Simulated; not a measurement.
SrTiO3: geometry relaxation (part 1 of 2)

- system: SrTiO3 (P1, 10 atoms in the cell)
- method: DFT PBE+U, scalar-relativistic, plane waves, PAW, Ueff = 4 eV on Ti d, no spin polarisation

The structure derives from an entry of the Crystallography Open Database. It belongs to a series of runs on one base structure; here: all atoms moved at random, sigma 0.02 A a component; relaxed back. Figures and captions count atoms from 1; the log counts them from 0 in places.

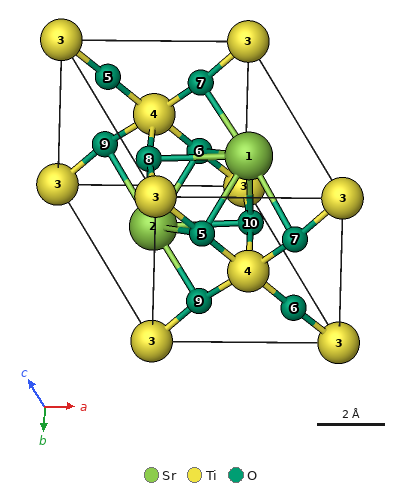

**Figure 1.** The input geometry (ball-and-stick view of the cell of the calculation, seen at an oblique angle; atoms are numbered from 1 in the order of the input).

### Results in brief

| quantity | value |
| --- | --- |
| outcome | converged |
| space group (tolerance 0.01 Å) | P1 (1) → C2/c (15) |
| electrons treated | 80 |
| free energy | −15502.0509 eV |
| Fermi energy | 10.829 eV |
| gap on the k-point mesh | 2.41 eV |
| pressure | 0.00 GPa |
| final volume | 122.69 Å³ |
| largest force (length of the vector) at the end | 0.001 eV/Å |
| final cell | a = 5.584 Å, b = 5.585 Å, c = 5.585 Å, α = 120.25°, β = 120.24°, γ = 89.58° |
| hardware | 2 threads of AMD EPYC (Zen 3), 32 GiB of memory available, shared host |
| wall time | 4.5 min (CPU time 8.8 min) |
| peak memory | 1.1 GiB |

### Input file
```yaml
crystal:
  lattice:
    - [-2.7819673353, 2.7819673353, 3.9634425073]
    - [2.7819673353, -2.7819673353, 3.9634425073]
    - [2.7819673353, 2.7819673353, -3.9634425073]
  atoms:
    - { symbol: Sr, position: [0.7553946699, 0.2539637935, 0.5032170275] }
    - { symbol: Sr, position: [0.2579354683, 0.7537322148, 0.5096740679] }
    - { symbol: Ti, position: [-0.0035990432, -0.0045492827, -0.0025046884] }
    - { symbol: Ti, position: [0.500421129, 0.4988755831, -0.0084915505] }
    - { symbol: O, position: [0.2520001394, 0.2517629996, 0.0005869312] }
    - { symbol: O, position: [0.7462577527, 0.7473209633, -0.0105558509] }
    - { symbol: O, position: [0.7202761925, 0.2263126484, 0.9451037319] }
    - { symbol: O, position: [0.2210647188, 0.2790757082, 0.5028636139] }
    - { symbol: O, position: [0.2736859369, 0.7757466358, 0.0539544231] }
    - { symbol: O, position: [0.7765630356, 0.7177587361, 0.5061522942] }
basis:
  ecutwfc: 420
kpoints:
  mp_grid: { grid: [6, 6, 6] }
hamiltonian:
  xc: pbe
  hubbard: { sites: [{ species: Ti, l: d, u_eff: 4.0 }] }
scf:
  occupations: { method: gaussian, width: 0.05 }
output:
  forces: true
  stress: true
  eigenvalues: true
relax:
  adjacent_minimum: "off"
  f_tol: 0.01
  max_steps: 80
  cell: { stress_tol: 0.1 }
```

Launched with:
```bash
dft run input.yaml --threads 2 --pin off --max-ram 5120MiB --backend cpu --events-out ev --progress --plain --runs-dir out
```

### What the program printed
```
Sr: projections on atomic orbitals take those of the free atom [Ar 3d10] 4s2 4p6 5s2, of charge +0.00 (hamiltonian.pseudopotentials.projection_atoms); the dataset's partial waves leave at most 2.8e-6 of an orbital's norm unspanned inside its sphere
Ti: projections on atomic orbitals take those of the free atom [Ne] 3s2 3p6 3d2 4s2, of charge +0.00 (hamiltonian.pseudopotentials.projection_atoms); the dataset's partial waves leave at most 4.1e-7 of an orbital's norm unspanned inside its sphere
O: projections on atomic orbitals take those of the free atom [He] 2s2 2p4, of charge +0.00 (hamiltonian.pseudopotentials.projection_atoms); the dataset's partial waves leave at most 1.9e-8 of an orbital's norm unspanned inside its sphere
Engine: dft, x86_64-unknown-linux-gnu
Pseudopotentials: kind: paw
Pseudopotential: Sr, paw, valence charge 10, recommended cutoff 420 eV (normal), Sr.paw
Pseudopotential: Ti, paw, valence charge 12, recommended cutoff 420 eV (normal), Ti.paw
Pseudopotential: O, paw, valence charge 6, recommended cutoff 420 eV (normal), O.paw
Functional definition: PBE
  parameter kappa = 0.804
  parameter beta = 0.06672455060314922
  exchange = pbe_x(kappa = kappa, mu = beta*pi^2/3)
  correlation = pbe_c(beta = beta)
Crystal: 10 atoms, lattice volume = 122.698 Å³
Basis set: ecut = 420 eV, 2421 PW (Γ), exchange–correlation on 80×80×80 points (8 copies of the dense FFT grid, shifted against one another)
Bands: 50, of which v1, the nominal top of the filled ones, is band 40 counted from 1 (39 counted from 0)
Symmetry: 1 space group operations
Space group: P1 (ITA 1), of the structure as read, at distance tolerance 5.0e-5 Å
k-points: 112 of 216 (time reversal used)
Non-local potential: Sr, projectors of the file, l = 0: 3, l = 1: 2, l = 2: 2
Non-local potential: Ti, projectors of the file, l = 0: 3, l = 1: 2, l = 2: 3, l = 3: 1
Non-local potential: O, projectors of the file, l = 0: 2, l = 1: 2, l = 2: 1
PAW form: soft (Blöchl's): semilocal exchange-correlation on the pseudo side does not see the compensation charge
PAW one-centre angular grid: Sr, 110 points (default); XC on 64 Gauss nodes
PAW one-centre angular grid: Ti, 590 points (default); XC on 64 Gauss nodes
PAW one-centre angular grid: O, 110 points (default); XC on 64 Gauss nodes
Initial density: superposition of atomic densities (chi_scale 0.1, normalization cell, long waves of neutral atoms under a Hubbard term (reshape's long-wave potential 0.00 eV rms, cloud 2.61 Å wide))
Initial wavefunctions: pseudopotential atomic-orbital guess
Functional: x = pbe(κ = 0.804, μ = 0.2195149727645171), c = pbe(β = 0.06672455060314922)
SCF iter   1: F=—  HF=-15503.089609 eV  |F-HF|=—  |Δ(HF+E_count)|=         —  Δρ=6.25e-2  dr2=6.07e0  ethr=3.10e-3  ⟨swp⟩=9.8  Hψ=28718  notcnv=0  defer=3
preconditioner: auto → Resta (q_TF=auto, 2.541 Å⁻¹)  ε∞=4.8  [insulator: Δε(μ)=3.393 eV  Ē_g=13.245 eV  σ=0.050 eV  W_gap=1.00  n_scr=26 (ndim 8)  ℏωp=26.0 eV  f_vac=0.000  D(μ)=0.00/eV (n_scr^D=0)  ε∞_Penn≈4.8]
SCF iter   2: F=—  HF=-15502.069197 eV  |F-HF|=—  |Δ(HF+E_count)|=    1.02e0  Δρ=3.53e-2  dr2=1.14e0  ethr=3.10e-3  ⟨swp⟩=3.2  Hψ=12135  notcnv=0  defer=309
SCF iter   3: F=—  HF=-15501.965010 eV  |F-HF|=—  |Δ(HF+E_count)|=   1.04e-1  Δρ=1.58e-2  dr2=3.42e-1  ethr=1.43e-3  ⟨swp⟩=2.2  Hψ=8621  notcnv=0  defer=309
SCF iter   4: F=—  HF=-15501.976943 eV  |F-HF|=—  |Δ(HF+E_count)|=   1.19e-2  Δρ=6.14e-3  dr2=3.34e-2  ethr=4.27e-4  ⟨swp⟩=2.5  Hψ=9914  notcnv=0  defer=309
SCF iter   5: F=—  HF=-15501.985197 eV  |F-HF|=—  |Δ(HF+E_count)|=   8.25e-3  Δρ=1.72e-3  dr2=3.20e-3  ethr=4.18e-5  ⟨swp⟩=3.0  Hψ=9131  notcnv=0  defer=249
SCF iter   6: F=—  HF=-15501.986281 eV  |F-HF|=—  |Δ(HF+E_count)|=   1.08e-3  Δρ=9.43e-4  dr2=9.26e-4  ethr=3.99e-6  ⟨swp⟩=2.0  Hψ=8260  notcnv=0  defer=249
SCF iter   7: F=—  HF=-15501.986182 eV  |F-HF|=—  |Δ(HF+E_count)|=   9.85e-5  Δρ=1.83e-4  dr2=3.38e-5  ethr=1.16e-6  ⟨swp⟩=2.1  Hψ=8387  notcnv=0  defer=246
SCF iter   8: F=—  HF=-15501.986226 eV  |F-HF|=—  |Δ(HF+E_count)|=   4.39e-5  Δρ=4.98e-5  dr2=3.39e-6  ethr=4.23e-8  ⟨swp⟩=2.0  Hψ=8895  notcnv=0  defer=244
SCF iter   9: F=—  HF=-15501.986230 eV  |F-HF|=—  |Δ(HF+E_count)|=   3.64e-6  Δρ=3.64e-5  dr2=2.26e-6  ethr=4.24e-9  ⟨swp⟩=2.0  Hψ=8981  notcnv=0  defer=244
SCF iter  10: F=-15501.986230 eV  HF=-15501.986230 eV  |F-HF|=3.97e-8  |Δ(HF+E_count)|=   2.49e-7  Δρ=7.74e-6  dr2=6.37e-8  ethr=1.25e-10  ⟨swp⟩=15.1  Hψ=30240  notcnv=0
SCF 1 converged in 10 iterations: F = -15501.986230 eV  dr2 = 6.37e-8
  greatest PAW one-centre occupation: 0.999 electrons in one spin orbital (limit 2), on the Ti atom at site 2 (counted from 0), in its partial waves of l = 0
relax step   1: F+E_penalty+E_count = -15501.98622973 eV  Δ(F+E_penalty+E_count) = +0.000e0 eV  max|allowed force component| = 8.032e-1 eV/Å  Δτ_max = 0.0000 Å  P = +0.295 GPa  Ω = 122.698 Å³  (10 SCF iters, dr2 threshold 1.00e-7 eV, accepted)
Crystal: 10 atoms, lattice volume = 122.770 Å³
Initial density: handed on by an earlier stage of this run
Initial wavefunctions: those handed on with the density
iter 1 solved again at ethr=6.48e-5 eV; its pass at ethr=3.10e-3 eV (dr2=5.19e-2 eV) is discarded
SCF iter   1: F=—  HF=-15502.039321 eV  |F-HF|=—  |Δ(HF+E_count)|=         —  Δρ=5.61e-3  dr2=5.56e-2  ethr=6.48e-5  ⟨swp⟩=2.2  Hψ=27448  notcnv=0
preconditioner: auto → Resta (q_TF=auto, 2.540 Å⁻¹)  ε∞=5.7  [insulator: Δε(μ)=2.409 eV  Ē_g=11.995 eV  σ=0.050 eV  W_gap=1.00  n_scr=26 (ndim 8)  ℏωp=26.0 eV  f_vac=0.000  D(μ)=0.00/eV (n_scr^D=0)  ε∞_Penn≈5.7]
SCF iter   2: F=—  HF=-15502.026535 eV  |F-HF|=—  |Δ(HF+E_count)|=   1.28e-2  Δρ=3.06e-3  dr2=1.83e-2  ethr=6.48e-5  ⟨swp⟩=2.7  Hψ=8270  notcnv=0
SCF iter   3: F=—  HF=-15502.021382 eV  |F-HF|=—  |Δ(HF+E_count)|=   5.15e-3  Δρ=2.04e-3  dr2=4.41e-3  ethr=2.29e-5  ⟨swp⟩=2.3  Hψ=9015  notcnv=0
SCF iter   4: F=—  HF=-15502.020524 eV  |F-HF|=—  |Δ(HF+E_count)|=   8.58e-4  Δρ=4.69e-4  dr2=2.22e-4  ethr=5.51e-6  ⟨swp⟩=2.1  Hψ=8506  notcnv=0
SCF iter   5: F=—  HF=-15502.020552 eV  |F-HF|=—  |Δ(HF+E_count)|=   2.82e-5  Δρ=1.43e-4  dr2=2.85e-5  ethr=2.77e-7  ⟨swp⟩=2.0  Hψ=9042  notcnv=0
SCF iter   6: F=—  HF=-15502.020552 eV  |F-HF|=—  |Δ(HF+E_count)|=   2.88e-7  Δρ=8.35e-5  dr2=7.95e-6  ethr=3.56e-8  ⟨swp⟩=2.5  Hψ=9612  notcnv=0
SCF iter   7: F=-15502.020552 eV  HF=-15502.020552 eV  |F-HF|=2.32e-7  |Δ(HF+E_count)|=   2.59e-7  Δρ=2.48e-5  dr2=7.04e-7  ethr=1.25e-9  ⟨swp⟩=6.0  Hψ=25517  notcnv=0
SCF 2 converged in 7 iterations: F = -15502.020552 eV  dr2 = 7.04e-7
relax step   2: F+E_penalty+E_count = -15502.02055224 eV  Δ(F+E_penalty+E_count) = -3.432e-2 eV  max|allowed force component| = 4.230e-1 eV/Å  Δτ_max = 0.0790 Å  P = +0.033 GPa  Ω = 122.770 Å³  energy of the carried Pulay correction = -2.560e-4 eV  (7 SCF iters, dr2 threshold 1.00e-6 eV, accepted)
Crystal: 10 atoms, lattice volume = 122.634 Å³
iter 1 solved again at ethr=4.08e-5 eV; its pass at ethr=3.10e-3 eV (dr2=3.27e-2 eV) is discarded
SCF iter   1: F=—  HF=-15502.062817 eV  |F-HF|=—  |Δ(HF+E_count)|=         —  Δρ=4.37e-3  dr2=3.56e-2  ethr=4.08e-5  ⟨swp⟩=2.1  Hψ=26731  notcnv=0
preconditioner: auto → Resta (q_TF=auto, 2.541 Å⁻¹)  ε∞=5.7  [insulator: Δε(μ)=2.415 eV  Ē_g=12.008 eV  σ=0.050 eV  W_gap=1.00  n_scr=26 (ndim 8)  ℏωp=26.0 eV  f_vac=0.000  D(μ)=0.00/eV (n_scr^D=0)  ε∞_Penn≈5.7]
SCF iter   2: F=—  HF=-15502.054516 eV  |F-HF|=—  |Δ(HF+E_count)|=   8.30e-3  Δρ=2.41e-3  dr2=1.19e-2  ethr=4.08e-5  ⟨swp⟩=2.0  Hψ=7564  notcnv=0
SCF iter   3: F=—  HF=-15502.050833 eV  |F-HF|=—  |Δ(HF+E_count)|=   3.68e-3  Δρ=1.12e-3  dr2=1.36e-3  ethr=1.49e-5  ⟨swp⟩=2.4  Hψ=8942  notcnv=0
SCF iter   4: F=—  HF=-15502.050624 eV  |F-HF|=—  |Δ(HF+E_count)|=   2.09e-4  Δρ=3.96e-4  dr2=1.58e-4  ethr=1.70e-6  ⟨swp⟩=2.1  Hψ=8251  notcnv=0
SCF iter   5: F=—  HF=-15502.050635 eV  |F-HF|=—  |Δ(HF+E_count)|=   1.05e-5  Δρ=1.39e-4  dr2=2.52e-5  ethr=1.98e-7  ⟨swp⟩=2.7  Hψ=9543  notcnv=0
SCF iter   6: F=—  HF=-15502.050634 eV  |F-HF|=—  |Δ(HF+E_count)|=   1.15e-6  Δρ=6.82e-5  dr2=5.21e-6  ethr=3.16e-8  ⟨swp⟩=2.0  Hψ=8302  notcnv=0
SCF iter   7: F=-15502.050634 eV  HF=-15502.050634 eV  |F-HF|=4.16e-7  |Δ(HF+E_count)|=   8.48e-8  Δρ=1.99e-5  dr2=4.20e-7  ethr=1.25e-9  ⟨swp⟩=5.6  Hψ=25098  notcnv=0
SCF 3 converged in 7 iterations: F = -15502.050634 eV  dr2 = 4.20e-7
  greatest PAW one-centre occupation: 0.999 electrons in one spin orbital (limit 2), on the Ti atom at site 3 (counted from 0), in its partial waves of l = 0
relax step   3: F+E_penalty+E_count = -15502.05063433 eV  Δ(F+E_penalty+E_count) = -3.008e-2 eV  max|allowed force component| = 2.641e-2 eV/Å  Δτ_max = 0.0550 Å  P = +0.127 GPa  Ω = 122.634 Å³  energy of the carried Pulay correction = +2.254e-4 eV  (7 SCF iters, dr2 threshold 1.00e-6 eV, accepted)
Crystal: 10 atoms, lattice volume = 122.755 Å³
iter 1 solved again at ethr=3.06e-6 eV; its pass at ethr=3.10e-3 eV (dr2=2.44e-3 eV) is discarded
SCF iter   1: F=—  HF=-15502.050612 eV  |F-HF|=—  |Δ(HF+E_count)|=         —  Δρ=1.85e-3  dr2=2.59e-3  ethr=3.06e-6  ⟨swp⟩=2.1  Hψ=24748  notcnv=0
preconditioner: auto → Resta (q_TF=auto, 2.540 Å⁻¹)  ε∞=5.7  [insulator: Δε(μ)=2.417 eV  Ē_g=11.984 eV  σ=0.050 eV  W_gap=1.00  n_scr=26 (ndim 8)  ℏωp=26.0 eV  f_vac=0.000  D(μ)=0.00/eV (n_scr^D=0)  ε∞_Penn≈5.7]
SCF iter   2: F=—  HF=-15502.050325 eV  |F-HF|=—  |Δ(HF+E_count)|=   2.86e-4  Δρ=1.03e-3  dr2=8.98e-4  ethr=3.06e-6  ⟨swp⟩=1.0  Hψ=5600  notcnv=0
SCF iter   3: F=—  HF=-15502.050270 eV  |F-HF|=—  |Δ(HF+E_count)|=   5.59e-5  Δρ=3.62e-4  dr2=1.42e-4  ethr=1.12e-6  ⟨swp⟩=2.1  Hψ=8236  notcnv=0
SCF iter   4: F=—  HF=-15502.050251 eV  |F-HF|=—  |Δ(HF+E_count)|=   1.89e-5  Δρ=1.20e-4  dr2=1.39e-5  ethr=1.78e-7  ⟨swp⟩=2.1  Hψ=8749  notcnv=0
SCF iter   5: F=—  HF=-15502.050254 eV  |F-HF|=—  |Δ(HF+E_count)|=   3.15e-6  Δρ=3.42e-5  dr2=1.39e-6  ethr=1.74e-8  ⟨swp⟩=2.0  Hψ=7712  notcnv=0
SCF iter   6: F=—  HF=-15502.050254 eV  |F-HF|=—  |Δ(HF+E_count)|=   5.07e-7  Δρ=2.45e-5  dr2=6.87e-7  ethr=1.74e-9  ⟨swp⟩=2.1  Hψ=9597  notcnv=0
SCF iter   7: F=-15502.050254 eV  HF=-15502.050254 eV  |F-HF|=1.72e-8  |Δ(HF+E_count)|=   7.13e-8  Δρ=5.92e-6  dr2=3.95e-8  ethr=1.38e-10  ⟨swp⟩=4.7  Hψ=23372  notcnv=0
SCF 4 converged in 7 iterations: F = -15502.050254 eV  dr2 = 3.95e-8
relax step   4: F+E_penalty+E_count = -15502.05025428 eV  Δ(F+E_penalty+E_count) = +3.801e-4 eV  max|allowed force component| = 1.356e-2 eV/Å  Δτ_max = 0.0233 Å  P = -0.138 GPa  Ω = 122.755 Å³  energy of the carried Pulay correction = -2.041e-4 eV  (7 SCF iters, dr2 threshold 1.10e-7 eV, accepted)
Crystal: 10 atoms, lattice volume = 122.687 Å³
iter 1 solved again at ethr=5.36e-7 eV; its pass at ethr=3.10e-3 eV (dr2=4.29e-4 eV) is discarded
SCF iter   1: F=—  HF=-15502.050872 eV  |F-HF|=—  |Δ(HF+E_count)|=         —  Δρ=7.67e-4  dr2=4.45e-4  ethr=5.36e-7  ⟨swp⟩=2.5  Hψ=23660  notcnv=0
preconditioner: auto → Resta (q_TF=auto, 2.541 Å⁻¹)  ε∞=5.7  [insulator: Δε(μ)=2.407 eV  Ē_g=11.988 eV  σ=0.050 eV  W_gap=1.00  n_scr=26 (ndim 8)  ℏωp=26.0 eV  f_vac=0.000  D(μ)=0.00/eV (n_scr^D=0)  ε∞_Penn≈5.7]
SCF iter   2: F=—  HF=-15502.050873 eV  |F-HF|=—  |Δ(HF+E_count)|=   1.42e-6  Δρ=4.47e-4  dr2=1.74e-4  ethr=5.36e-7  ⟨swp⟩=1.0  Hψ=5600  notcnv=0
SCF iter   3: F=—  HF=-15502.050888 eV  |F-HF|=—  |Δ(HF+E_count)|=   1.53e-5  Δρ=2.07e-4  dr2=4.87e-5  ethr=2.18e-7  ⟨swp⟩=2.2  Hψ=8100  notcnv=0
SCF iter   4: F=—  HF=-15502.050882 eV  |F-HF|=—  |Δ(HF+E_count)|=   6.09e-6  Δρ=4.62e-5  dr2=2.14e-6  ethr=6.09e-8  ⟨swp⟩=2.0  Hψ=7694  notcnv=0
SCF iter   5: F=—  HF=-15502.050883 eV  |F-HF|=—  |Δ(HF+E_count)|=   5.85e-7  Δρ=1.63e-5  dr2=2.80e-7  ethr=2.68e-9  ⟨swp⟩=2.0  Hψ=8848  notcnv=0
SCF iter   6: F=—  HF=-15502.050883 eV  |F-HF|=—  |Δ(HF+E_count)|=   1.43e-7  Δρ=1.12e-5  dr2=1.37e-7  ethr=1.59e-10  ⟨swp⟩=7.3  Hψ=23303  notcnv=0
SCF iter   7: F=-15502.050883 eV  HF=-15502.050883 eV  |F-HF|=2.64e-9  |Δ(HF+E_count)|=   8.54e-9  Δρ=2.45e-6  dr2=8.30e-9  ethr=1.59e-10  ⟨swp⟩=4.6  Hψ=17001  notcnv=0
SCF 5 converged in 7 iterations: F = -15502.050883 eV  dr2 = 8.30e-9
relax step   5: F+E_penalty+E_count = -15502.05088309 eV  Δ(F+E_penalty+E_count) = -6.288e-4 eV  max|allowed force component| = 9.998e-4 eV/Å  Δτ_max = 0.0118 Å  P = -0.002 GPa  Ω = 122.687 Å³  energy of the carried Pulay correction = +3.943e-5 eV  (7 SCF iters, dr2 threshold 1.27e-7 eV, accepted)
Initial wavefunctions: pseudopotential atomic-orbital guess (no wavefunctions were taken with the density)
iter 1 solved again at ethr=6.26e-7 eV; its pass at ethr=3.10e-3 eV (dr2=5.01e-4 eV) is discarded
SCF iter   1: F=—  HF=-15502.050884 eV  |F-HF|=—  |Δ(HF+E_count)|=         —  Δρ=5.01e-6  dr2=3.51e-8  ethr=6.26e-7  ⟨swp⟩=3.7  Hψ=40829  notcnv=0
eigensolver tolerance schedule: the retry pair's looser diagonalisation over-reported the residual by 14274.06 of it (diagonalisation noise at an unbounded share of the residual, at the tolerance the schedule requests for it); recorded, not acted on — ethr = c·dr2/N_el stays at c = 1.0e-1
preconditioner: auto → Resta (q_TF=auto, 2.541 Å⁻¹)  ε∞=5.7  [insulator: Δε(μ)=2.408 eV  Ē_g=11.992 eV  σ=0.050 eV  W_gap=1.00  n_scr=26 (ndim 8)  ℏωp=26.0 eV  f_vac=0.000  D(μ)=0.00/eV (n_scr^D=0)  ε∞_Penn≈5.7]
SCF iter   2: F=—  HF=-15502.050890 eV  |F-HF|=—  |Δ(HF+E_count)|=   5.64e-6  Δρ=4.49e-6  dr2=2.14e-8  ethr=4.38e-11  ⟨swp⟩=4.1  Hψ=15025  notcnv=0
SCF iter   3: F=—  HF=-15502.050890 eV  |F-HF|=—  |Δ(HF+E_count)|=   3.05e-9  Δρ=1.92e-6  dr2=5.39e-9  ethr=2.68e-11  ⟨swp⟩=2.0  Hψ=7300  notcnv=0
SCF iter   4: F=—  HF=-15502.050890 eV  |F-HF|=—  |Δ(HF+E_count)|=  7.99e-10  Δρ=9.10e-7  dr2=1.30e-9  ethr=6.74e-12  ⟨swp⟩=2.5  Hψ=9466  notcnv=0
SCF iter   5: F=-15502.050890 eV  HF=-15502.050890 eV  |F-HF|=2.11e-10  |Δ(HF+E_count)|=  4.02e-10  Δρ=5.44e-7  dr2=3.60e-10  ethr=1.00e-12  ⟨swp⟩=5.0  Hψ=25811  notcnv=0
SCF 6 converged in 5 iterations: F = -15502.050890 eV  dr2 = 3.60e-10
relax step   6: F+E_penalty+E_count = -15502.05088998 eV  Δ(F+E_penalty+E_count) = -6.883e-6 eV  max|allowed force component| = 9.910e-4 eV/Å  Δτ_max = 0.0000 Å  P = -0.004 GPa  Ω = 122.687 Å³  stress off target by 7.22e-3 GPa  SCF on the basis re-selected at this cell (its energy is not comparable with the rows above)  (5 SCF iters)
```
